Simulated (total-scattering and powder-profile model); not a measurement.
# In₄Se₃ on a powder diffractometer, simulated

In₄Se₃ (space group Pnnm, No. 58), a = 12.485 Å, b = 15.579 Å and c = 4.115 Å (computed by DFT). The scan is simulated, not measured: kinematic lines for Cu Kα₁ and Kα₂ radiation, an instrument's peak width, a microstrain of 0.1 %, a background and counting noise; each point is the mean of three steps.

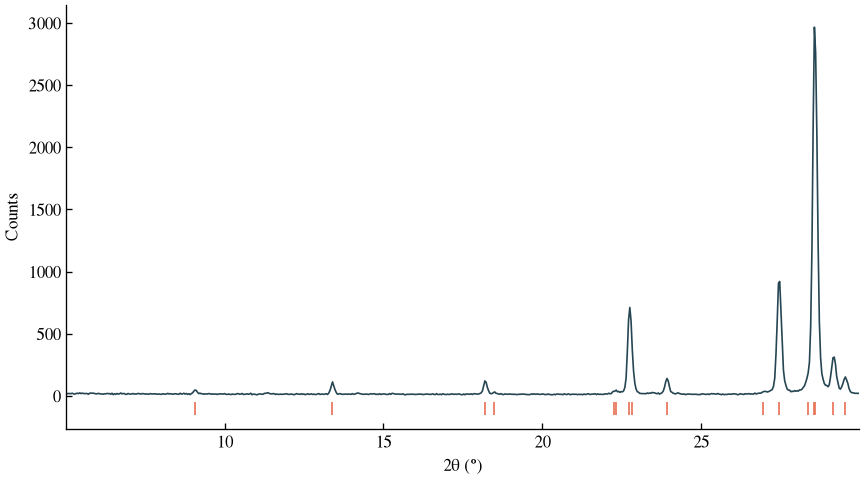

The ticks mark the lines that reach 0.4 % of the strongest. Of the eight that reach 3 % of the strongest, seven form maxima of their own and one merges with a neighbour. The highest peak, at 28.57°, is made mainly by two lines that merge: (131) and (400). Kα₂ sets a second peak of half the height beside each line, 0.07° higher for (410) at 29.2°, where a line is 0.14° wide, so that the two merge.
